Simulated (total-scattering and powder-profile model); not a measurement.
# Thermal motion in the pair distribution function of Zn₃CdSe₄

Zn₃CdSe₄ in the cubic space group P4̄3m, a = 5.781 Å (computed by DFT). G(r) was computed for X-rays from the same positions with three strengths of thermal motion, and cut at Q = 27 Å⁻¹.

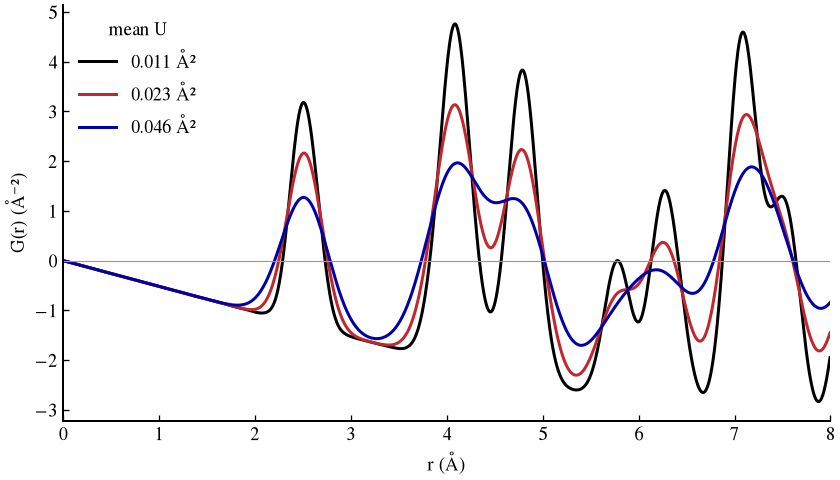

The highest peak shown, at 4.09 Å, sinks from 4.8 to 2.0 Å⁻² as the mean square displacement of the atoms (along one direction) goes from 0.011 to 0.046 Å². A pair's distance spreads by the displacements of both atoms, so its peak has the variance Uᵢ + Uⱼ; the number of pairs, and with it the area, stays. The model lets near neighbours move partly together, which keeps the first peaks sharper than the far ones. The run says nothing on whether this crystal structure is the stable one.
